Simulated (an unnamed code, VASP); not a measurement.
**CuO (Tenorite) in two plane-wave programs**

Aim: how closely do two programs agree when they are given the same cell, functional and k mesh?

Main program and level: unnamed code; plane waves, with VASP 6.6.1 beside it; band structure at LDA, band structure at PBEsol and band structure at r2SCAN.

## (1) The structure

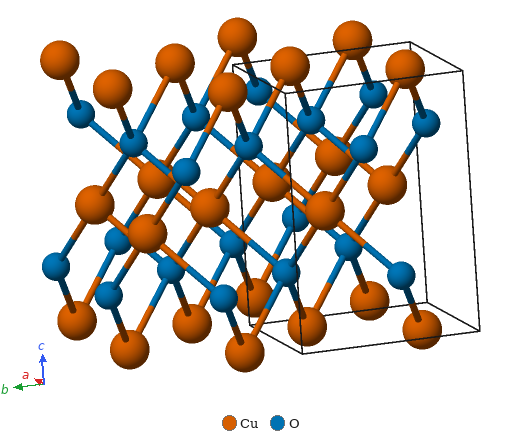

Start, viewed from a free direction; copper orange, oxygen blue. 2×2×1 cells are drawn. This picture shows the conventional cell, with its axes. Some periodic images of atoms are drawn too.

Structure file:

```xyz
4
Lattice="2.3418 -1.7113 0.0000 2.3418 1.7113 0.0000 -0.8500 0.0000 5.0579" Properties=species:S:1:pos:R:3 pbc="T T T"
Cu    1.1709    0.8557    0.0000
Cu    0.7459   -0.8557    2.5289
O     2.1293   -0.2793    1.2645
O     1.7043    0.2793    3.7934
```

## (2) VASP: band structure, LDA

The same path points are solved in both programs, so levels can be compared one by one.

Lines of VASP's logs that name or quote its potential files are left out.

Input file INCAR:

```
SYSTEM = CuO
PREC = Accurate
ENCUT = 520
EDIFF = 1E-06
NELM = 100
ISMEAR = 0
SIGMA = 0.02
LREAL = .FALSE.
ALGO = Normal
GGA = CA
NBANDS = 31
LORBIT = 11
LWAVE = .FALSE.
LCHARG = .FALSE.
KPAR = 8
```

Input file POSCAR:

```
CuO
1.0
    2.3418500000     -1.7113000000      0.0000000000
    2.3418500000      1.7113000000      0.0000000000
   -0.8500274268      0.0000000000      5.0578693947
Cu O
2 2
Direct
    0.0000000000      0.5000000000      0.0000000000
    0.5000000000      0.0000000000      0.5000000000
    0.5816000000      0.4184000000      0.2500000000
    0.4184000000      0.5816000000      0.7500000000
```

Input file KPOINTS:

```
Automatic mesh
0
Gamma
5 5 3
0 0 0
```

Input file KPOINTS_OPT:

```
Line mode
16
Line-mode
Reciprocal
  0.00000000   0.00000000   0.00000000 GAMMA
 -0.50000000  -0.50000000   0.00000000 Y

 -0.50000000  -0.50000000   0.00000000 Y
 -0.52478477  -0.52478477   0.32750988 F

 -0.52478477  -0.52478477   0.32750988 F
 -0.50000000  -0.50000000   0.50000000 L

 -0.50000000  -0.50000000   0.50000000 L
 -0.63350759  -0.36649241   0.50000000 I

 -0.36649241   0.36649241   0.50000000 I1
  0.00000000   0.00000000   0.50000000 Z

  0.00000000   0.00000000   0.50000000 Z
 -0.47521523  -0.47521523   0.67249012 F1

 -0.50000000  -0.50000000   0.00000000 Y
 -0.61273163  -0.38726837   0.00000000 X1

 -0.38726837   0.38726837   0.00000000 X
  0.00000000   0.00000000   0.00000000 GAMMA

  0.00000000   0.00000000   0.00000000 GAMMA
 -0.50000000   0.00000000   0.00000000 N

 -0.50000000   0.00000000   0.50000000 M
  0.00000000   0.00000000   0.00000000 GAMMA
```

Potentials, in the order of the species: Cu and O (PBE family, release 64).

The run is started by

```sh
> mpirun -np 8 vasp_std
```

Numbers of over 12 decimals in the logs are rounded to 6 here.

The program printed:

```text
[banner, memory and clock lines left out]
running    8 mpi-ranks, on    1 nodes
 distrk:  each k-point on    1 cores,    8 groups
 distr:  one band on    1 cores,    1 groups

 POSCAR found type information on POSCAR CuO
 POSCAR found :  2 types and       4 ions
|                                                                             |
|           W    W    AA    RRRRR   N    N  II  N    N   GGGG   !!!           |
|           W    W   A  A   R    R  NN   N  II  NN   N  G    G  !!!           |
|           W    W  A    A  R    R  N N  N  II  N N  N  G       !!!           |
|           W WW W  AAAAAA  RRRRR   N  N N  II  N  N N  G  GGG   !            |
|           WW  WW  A    A  R   R   N   NN  II  N   NN  G    G                |
|           W    W  A    A  R    R  N    N  II  N    N   GGGG   !!!           |
|                                                                             |
|     For optimal performance we recommend to set                             |
|       NCORE = 2 up to number-of-cores-per-socket                            |
|     NCORE specifies how many cores store one orbital (NPAR=cpu/NCORE).      |
|     This setting can greatly improve the performance of VASP for DFT.       |
|     The default, NCORE=1 might be grossly inefficient on modern             |
|     multi-core architectures or massively parallel machines. Do your        |
|     Unfortunately you need to use the default for GW and RPA                |
|     calculations (for HF NCORE is supported but not extensively tested      |
|     yet).                                                                   |
|                                                                             |

|                                                                             |
|               ----> ADVICE to this user running VASP <----                  |
|                                                                             |
|     You enforced a specific xc type in the INCAR file but a different       |
|     [... a line on the potential file left out ...]
|     I HOPE YOU KNOW WHAT YOU ARE DOING!                                     |
|                                                                             |

 LDA part: xc-table for (Slater(with rela. corr.)+CA(PZ))
 , standard interpolation
 POSCAR, INCAR and KPOINTS ok, starting setup
 FFT: planning ... GRIDC
 FFT: planning ... GRID_SOFT
 FFT: planning ... GRID
 WAVECAR not read
 entering main loop
       N       E                     dE             d eps       ncg     rms          rms(c)
DAV:   1     0.281793480471E+03    0.28179E+03   -0.15864E+04  1716   0.176E+03
DAV:   2     0.554595173717E+01   -0.27625E+03   -0.24782E+03  1502   0.358E+02
DAV:   3    -0.284250139119E+02   -0.33971E+02   -0.31411E+02  1761   0.124E+02
DAV:   4    -0.293491620270E+02   -0.92415E+00   -0.92056E+00  1738   0.234E+01
DAV:   5    -0.293646214731E+02   -0.15459E-01   -0.15459E-01  1799   0.285E+00    0.177E+01
DAV:   6    -0.273116404337E+02    0.20530E+01   -0.24118E+01  2018   0.129E+02    0.141E+01
DAV:   7    -0.232623221702E+02    0.40493E+01   -0.76418E+00  1855   0.953E+01    0.237E+00
DAV:   8    -0.232734004638E+02   -0.11078E-01   -0.91582E-01  1796   0.609E+00    0.136E+00
DAV:   9    -0.232368202971E+02    0.36580E-01   -0.29759E-02  2257   0.323E+00    0.297E-01
DAV:  10    -0.232362333759E+02    0.58692E-03   -0.50628E-03  1774   0.595E-01    0.223E-01
DAV:  11    -0.232357055062E+02    0.52787E-03   -0.21105E-03  1971   0.362E-01    0.391E-02
DAV:  12    -0.232356891759E+02    0.16330E-04   -0.17552E-04  1848   0.123E-01    0.214E-02
DAV:  13    -0.232356856349E+02    0.35411E-05   -0.12815E-05  2165   0.539E-02    0.488E-03
DAV:  14    -0.232356853496E+02    0.28528E-06   -0.93204E-07  1060   0.114E-02
   1 F= -.23235685E+02 E0= -.23235144E+02  d E =-.108271E-02
 Start KPOINTS_OPT (optional k-point list driver)
k-point batch [1-24\160]
       N       E                     dE             ncg
DAV:   1     0.732460989295E+04   -0.17577E+05     1715
DAV:   2     0.961903663696E+03   -0.63627E+04     1530
DAV:   3     0.129228087745E+03   -0.83268E+03     1761
DAV:   4     0.106192837775E+03   -0.23035E+02     1694
DAV:   5     0.105847498755E+03   -0.34534E+00     1801
DAV:   6     0.105837127219E+03   -0.10372E-01     1746
DAV:   7     0.105836742567E+03   -0.38465E-03     1828
DAV:   8     0.105836724069E+03   -0.18498E-04     1569
DAV:   9     0.105836723359E+03   -0.71005E-06     1248
[...]
k-point batch [145-160\160]
       N       E                     dE             ncg
DAV:   1     0.134374667994E+05   -0.52424E+04     1194
DAV:   2     0.923363483129E+04   -0.42038E+04     1013
DAV:   3     0.869517050075E+04   -0.53846E+03     1146
DAV:   4     0.868050392099E+04   -0.14667E+02     1139
DAV:   5     0.868027189896E+04   -0.23202E+00     1157
DAV:   6     0.868026534565E+04   -0.65533E-02     1187
DAV:   7     0.868026507485E+04   -0.27080E-03     1208
DAV:   8     0.868026506246E+04   -0.12389E-04     1080
DAV:   9     0.868026506204E+04   -0.42063E-06      788
```

OUTCAR, selected parts (step 2):

```text
ion  position               nearest neighbor table
   1  0.000  0.500  0.000-   3 1.95   4 1.95   4 1.96   3 1.96
   2  0.500  0.000  0.500-   4 1.95   3 1.95   4 1.96   3 1.96
   3  0.582  0.418  0.250-   2 1.95   1 1.95   2 1.96   1 1.96
   4  0.418  0.582  0.750-   1 1.95   2 1.95   2 1.96   1 1.96

  LATTYP: Found a base centered monoclinic cell.
 ALAT       =     4.6837000000
 B/A-ratio  =     0.7307470589
 C/A-ratio  =     1.0950317057
 COS(beta)  =    -0.1657361228

 Subroutine GETGRP returns: Found  4 space group operations
 (whereof  2 operations were pure point group operations)

The static configuration has the point symmetry S_2 .
 The point group associated with its full space group is C_2h.

 Found     24 irreducible k-points:

   k-points           NKPTS =     24   k-points in BZ     NKDIM =     24   number of bands    NBANDS=     31

   dimension x,y,z NGX =    24 NGY =   24 NGZ =   40
   dimension x,y,z NGXF=    48 NGYF=   48 NGZF=   80

   ENCUT  =  520.0 eV  38.22 Ry    6.18 a.u.   5.39  5.39  9.54*2*pi/ulx,y,z

   NELECT =      34.0000    total number of electrons

 k-points in reciprocal lattice and weights: Automatic mesh
   0.00000000  0.00000000  0.00000000       0.013
   0.20000000 -0.00000000  0.00000000       0.053
   0.40000000 -0.00000000  0.00000000       0.053
   0.20000000  0.20000000  0.00000000       0.027
   0.40000000  0.20000000  0.00000000       0.053
  -0.40000000  0.20000000 -0.00000000       0.053
  -0.20000000  0.20000000  0.00000000       0.027
   0.40000000  0.40000000  0.00000000       0.027
  -0.40000000  0.40000000  0.00000000       0.027
[...]
-0.20000000 -0.40000000  0.33333333       0.053
  -0.20000000 -0.20000000  0.33333333       0.027

 average (electrostatic) potential at core
       1 -65.3352       2 -65.3352       3 -70.3311       4 -70.3311

 E-fermi :   5.2301

 k-point     1 :       0.0000    0.0000    0.0000
  band No.  band energies     occupation
    ...
     12       2.6488      2.00000
     13       2.8722      2.00000
     14       3.0472      2.00000
     15       3.1051      2.00000
     16       3.6189      2.00000
     17       5.4913      0.00000
     18       6.2051      0.00000
     19       7.0102      0.00000
     20      11.2382      0.00000
     21      13.3437      0.00000
    ...

 k-point     2 :       0.2000   -0.0000    0.0000
  band No.  band energies     occupation
    ...
     13       3.0467      2.00000
     14       3.3444      2.00000
     15       3.3711      2.00000
     16       3.6149      2.00000
     17       5.2020      1.95261
     18       5.9319      0.00000
     19       8.3345      0.00000
     20      12.4125      0.00000
     21      12.7414      0.00000
     22      16.0147      0.00000
    ...

 k-point     3 :       0.4000   -0.0000    0.0000
  band No.  band energies     occupation
    ...
     13       3.2042      2.00000
     14       3.6397      2.00000
     15       3.6677      2.00000
     16       3.8049      2.00000
     17       5.2324      0.86897
     18       5.5989      0.00000
     19      10.1800      0.00000
     20      10.9005      0.00000
     21      13.0596      0.00000
     22      15.2862      0.00000
    ...

  Total       -2.4340875     -1.3539854     -2.6821302      0.0000000      0.0000000     -0.0375771
  in kB      -96.1975320    -53.5108344   -106.0004243      0.0000000      0.0000000     -1.4850856
  external PRESSURE =     -85.2362636 kB  Pullay stress =       0.0000000 kB

  energy-cutoff  :      520.00
  volume of cell :       40.54
      direct lattice vectors                 reciprocal lattice vectors
     2.341850000 -1.711300000  0.000000000     0.213506416 -0.292175539  0.035881968
     2.341850000  1.711300000  0.000000000     0.213506416  0.292175539  0.035881968
    -0.850027427  0.000000000  5.057869395     0.000000000  0.000000000  0.197711709

 POSITION                                       TOTAL-FORCE (eV/Angst)
 -----------------------------------------------------------------------------------
      1.17092      0.85565      0.00000         0.000000      0.000000      0.000000
      0.74591     -0.85565      2.52893         0.000000      0.000000      0.000000
      2.12934     -0.27928      1.26447        -0.000000      0.410170      0.000000
      1.70433      0.27928      3.79340        -0.000000     -0.410170     -0.000000
 -----------------------------------------------------------------------------------
    total drift:                                0.000000      0.000000     -0.000000

  FREE ENERGIE OF THE ION-ELECTRON SYSTEM (eV)
  ---------------------------------------------------
  free  energy   TOTEN  =       -23.2356853496 eV

  energy  without entropy=      -23.2346026351  energy(sigma->0) =      -23.23514399

 total charge
# of ion       s       p       d       tot
------------------------------------------
    1        0.391   0.398   9.148   9.937
    2        0.391   0.398   9.148   9.937
    3        1.563   3.354   0.000   4.917
    4        1.563   3.354   0.000   4.917
--------------------------------------------------
tot          3.907   7.505  18.296  29.709

[... 3 further parts left out ...]
```

The run ends at a pressure of -8.52 GPa, with forces up to 0.41 eV/Å.

## (3) the unnamed code: band structure, LDA

The unnamed code runs on its default PAW (the set named soft_2) files.

The same cell, functional (in two slightly different forms), mesh and smearing now go to the unnamed code, which takes its cutoff from its data sets.

Input file input.yaml:

```yaml
crystal:
  lattice:
    - [2.34185, -1.7113, 0.0]
    - [2.34185, 1.7113, 0.0]
    - [-0.8500274268, 0.0, 5.0578693947]
  atoms:
    - { symbol: Cu, position: [0.0, 0.5, 0.0] }
    - { symbol: Cu, position: [0.5, 0.0, 0.5] }
    - { symbol: O, position: [0.5816, 0.4184, 0.25] }
    - { symbol: O, position: [0.4184, 0.5816, 0.75] }
hamiltonian:
  xc: lda
  pseudopotentials: { kind: paw }
kpoints:
  mp_grid: { grid: [5, 5, 3] }
  band_path:
    path:
      - [0.0, 0.0, 0.0]
      - [-0.16667, -0.16667, 0.0]
      - [-0.33333, -0.33333, 0.0]
      - [-0.5, -0.5, 0.0]
      - [-0.50826, -0.50826, 0.10917]
      - [-0.51818, -0.51818, 0.24017]
      - [-0.52478, -0.52478, 0.32751]
      - [-0.51487, -0.51487, 0.39651]
      - [-0.50661, -0.50661, 0.454]
      - [-0.5089, -0.4911, 0.5]
      - [-0.5534, -0.4466, 0.5]
      - [-0.60681, -0.39319, 0.5]
      - [-0.34206, 0.34206, 0.5]
      - [-0.19546, 0.19546, 0.5]
      - [-0.0733, 0.0733, 0.5]
      - [-0.06336, -0.06336, 0.523]
      - [-0.22177, -0.22177, 0.5805]
      - [-0.41185, -0.41185, 0.64949]
      - [-0.51503, -0.48497, 0.0]
      - [-0.56012, -0.43988, 0.0]
      - [-0.5977, -0.4023, 0.0]
      - [-0.30981, 0.30981, 0.0]
      - [-0.18073, 0.18073, 0.0]
      - [-0.02582, 0.02582, 0.0]
      - [-0.1, 0.0, 0.0]
      - [-0.3, 0.0, 0.0]
      - [-0.46667, 0.0, 0.0]
      - [-0.36667, 0.0, 0.36667]
      - [-0.2, 0.0, 0.2]
      - [0.0, 0.0, 0.0]
    npoints: 1
scf:
  occupations: { method: gaussian, width: 0.02 }
  n_extra_bands: 8
output:
  forces: true
  stress: true
  eigenvalues: true
  write_density: true
  write_potential: true
  elf: true
  volumetric_format: npy
```

The run is started by

```sh
> dft run input.yaml --threads 2 --pin off --max-ram 4608MiB --backend cpu --events-out ev --progress --plain --runs-dir out
```

The program printed:

```text
scf.n_extra_bands = 8 over 25 filled bands (N_el = 50.0): the run solves 33 bands
Engine: dft, x86_64-unknown-linux-gnu
Pseudopotentials: kind: paw
Pseudopotential: Cu, paw, valence charge 19, recommended cutoff 420 eV (normal), Cu.paw
Pseudopotential: O, paw, valence charge 6, recommended cutoff 420 eV (normal), O.paw
Functional definition: SPW92
  exchange = slater_x
  correlation = pw_c
Crystal: 4 atoms, lattice volume = 40.540 Å³
Basis set: ecut = 420 eV, 787 PW (Γ)
Bands: 33, of which v1, the nominal top of the filled ones, is band 25 counted from 1 (24 counted from 0)
Symmetry: 4 space group operations
Space group: C2/c (ITA 15), of the structure as read, at distance tolerance 3.4e-5 Å
k-points: 24 of 75
Non-local potential: Cu, projectors of the file, l = 0: 3, l = 1: 2, l = 2: 3, l = 3: 1
Non-local potential: O, projectors of the file, l = 0: 2, l = 1: 2, l = 2: 1
PAW form: soft (Blöchl's): semilocal exchange-correlation on the pseudo side does not see the compensation charge
PAW frozen core: Cu, regenerated for the run's functional, and the local potential with it (the file was generated under x = pbe(κ = 0.804, μ = 0.219515), c = pbe(β = 0.066725))
PAW frozen core: O, regenerated for the run's functional, and the local potential with it (the file was generated under x = pbe(κ = 0.804, μ = 0.219515), c = pbe(β = 0.066725))
PAW one-centre angular grid: Cu, 590 points (default); XC on 64 Gauss nodes
PAW one-centre angular grid: O, 110 points (default); XC on 64 Gauss nodes
Initial density: superposition of atomic densities (neutral atoms: chi_scale 0, normalization atom), corrected by the library's trained network
Initial wavefunctions: pseudopotential atomic-orbital guess
Functional: x = slater, c = lda
SCF iter   1: F=—  HF=-14219.170964 eV  |F-HF|=—  |Δ(HF+E_count)|=         —  Δρ=2.33e-2  dr2=1.43e-1  ethr=1.77e-3  ⟨swp⟩=5.3  Hψ=2902  notcnv=0
preconditioner: auto → Resta (q_TF=auto, 2.825 Å⁻¹)  ε∞=7.0  [insulator: Δε(μ)=0.055 eV  Ē_g=13.900 eV  σ=0.020 eV  W_gap=0.51  n_scr=20 (ndim 8)  ℏωp=34.0 eV  f_vac=0.000  D(μ)=5.74/eV (n_scr^D=92)  ε∞_Penn≈7.0]
SCF iter   2: F=—  HF=-14219.131668 eV  |F-HF|=—  |Δ(HF+E_count)|=   3.93e-2  Δρ=8.90e-3  dr2=3.14e-2  ethr=2.86e-4  ⟨swp⟩=2.1  Hψ=1340  notcnv=0  defer=67
preconditioner: auto → Kerker (q_TF=auto, 2.825 Å⁻¹)  [metal: Δε(μ)=0.018 eV  Ē_g=13.941 eV  σ=0.020 eV  W_gap=0.44  n_scr=20 (ndim 8)  ℏωp=34.0 eV  f_vac=0.000  D(μ)=5.13/eV (n_scr^D=76)]
SCF iter   3: F=—  HF=-14219.125052 eV  |F-HF|=—  |Δ(HF+E_count)|=   6.62e-3  Δρ=3.68e-3  dr2=4.91e-3  ethr=6.27e-5  ⟨swp⟩=2.3  Hψ=1074  notcnv=0  defer=67
SCF iter   4: F=—  HF=-14219.123700 eV  |F-HF|=—  |Δ(HF+E_count)|=   1.35e-3  Δρ=1.00e-3  dr2=2.85e-4  ethr=9.83e-6  ⟨swp⟩=2.0  Hψ=1187  notcnv=0  defer=67
SCF iter   5: F=—  HF=-14219.123621 eV  |F-HF|=—  |Δ(HF+E_count)|=   7.93e-5  Δρ=2.17e-4  dr2=2.21e-5  ethr=5.71e-7  ⟨swp⟩=1.6  Hψ=979  notcnv=0  defer=67
SCF iter   6: F=—  HF=-14219.123614 eV  |F-HF|=—  |Δ(HF+E_count)|=   6.76e-6  Δρ=5.71e-5  dr2=8.96e-7  ethr=4.42e-8  ⟨swp⟩=2.5  Hψ=1072  notcnv=0  defer=67
SCF iter   7: F=—  HF=-14219.123614 eV  |F-HF|=—  |Δ(HF+E_count)|=   1.12e-7  Δρ=2.73e-5  dr2=3.01e-7  ethr=2.00e-10  ⟨swp⟩=11.9  Hψ=5798  notcnv=0
SCF iter   8: F=-14219.123614 eV  HF=-14219.123614 eV  |F-HF|=2.98e-8  |Δ(HF+E_count)|=   6.41e-8  Δρ=7.28e-6  dr2=1.93e-8  ethr=2.00e-10  ⟨swp⟩=5.3  Hψ=4575  notcnv=0
SCF 1 converged in 8 iterations: F = -14219.123614 eV  dr2 = 1.93e-8
  greatest PAW one-centre occupation: 1.000 electrons in one spin orbital (limit 2), on the Cu atom at site 1 (counted from 0), in its partial waves of l = 0
NSCF: frozen V_eff on 30 k-points
SCF converged after 8 iterations
Free energy (F): -14219.123614 eV
Harris-Foulkes:  -14219.123614 eV  (|F-HF|=2.98e-8)
Internal energy: -14219.122512 eV  (E = F + TS)
E sigma→0 (E₀):  -14219.123063 eV
Entropy (-TS):   -0.001102 eV (-0.276 meV/atom)
Fermi energy:    11.748638 eV
--- Per-component energies (eV) ---
  E_band       = -868.163125
  E_kinetic    = 940.794126
  E_local      = -9664.280401  (includes V_loc(G=0)·N_el)
  E_nonlocal   = 889.977198
  E_hartree    = 4175.026606
  E_xc         = -320.107192
  E_vxc        = -413.517510  (∫ρ·V_xc dr)
  E_paw        = -3477.303590  (= ΣΔE_a)
  E_vpaw       = -971.207423  (= ΣTr[D̂ρ^β])
  E_aug_tail   = 0.005511  (compensation charges beyond the density's cutoff)
  E_ewald      = -6764.327933
  E_core_change = 1.093163  (= ΣΔE_core)
  E_smearing   = -0.001102  (= −TS)
  E_closure    = 0.000000  (closes the sum)
  Σ components = -14219.123614   (vs F -14219.123614, Δ=0.00e0)
--- Forces (eV/Å), atoms counted from 1 ---
  atom   1  Cu    -0.00000000     0.00000000     0.00000000
  atom   2  Cu     0.00000000     0.00000000     0.00000000
  atom   3  O      0.00000000     0.46235340     0.00000000
  atom   4  O      0.00000000    -0.46235340    -0.00000000
  max |Σ_I F_I| component: 1.26e-29 eV/Å
--- Stress (GPa, compression-positive) ---
      -10.883184      -0.000000      -0.049886
       -0.000000      -5.953384      -0.000000
       -0.049897      -0.000000     -11.966165
  P = ⅓ Tr σ = -9.6009 GPa (-96.009 kbar)
--- Band table (eV; the first three rows and the last of 24) ---
  k-point 0: bands = [... 21 lower, 9.5728, 9.6313, 10.1400, 12.0004, 12.7240, 13.4792, 17.7047, 19.8073, ... 4 higher]
  k-point 1: bands = [... 21 lower, 9.7735, 10.0505, 10.1824, 11.9115, 12.3243, 14.7173, 16.5459, 21.7031, ... 4 higher]
  k-point 2: bands = [... 21 lower, 9.8580, 9.8859, 10.1343, 11.7182, 12.4508, 14.7956, 18.8801, 19.2087, ... 4 higher]
  k-point 23: bands = [... 21 lower, 9.9761, 10.3810, 10.4551, 10.9649, 12.0391, 16.7838, 17.9418, 20.0556, ... 4 higher]
```

Run time: 1.1 s. Hardware: 2 threads of AMD EPYC 9R14 (Zen 4), shared host; peak memory 0.38 GiB.

(Part 1 of 2 ends here.)

[Lines on the potential files, build, host, timing and source positions are cut from VASP's logs without a mark.]

[Logs are printed without paths, hosts, clocks, repeated set-up lines and the standing remarks that a program may print on its own settings, such as how far it seeks lower states.]

[Hosts, paths, dates, database ids (printed as entryN), source tags and the programs' standing remarks are cut or masked in the printed files.]
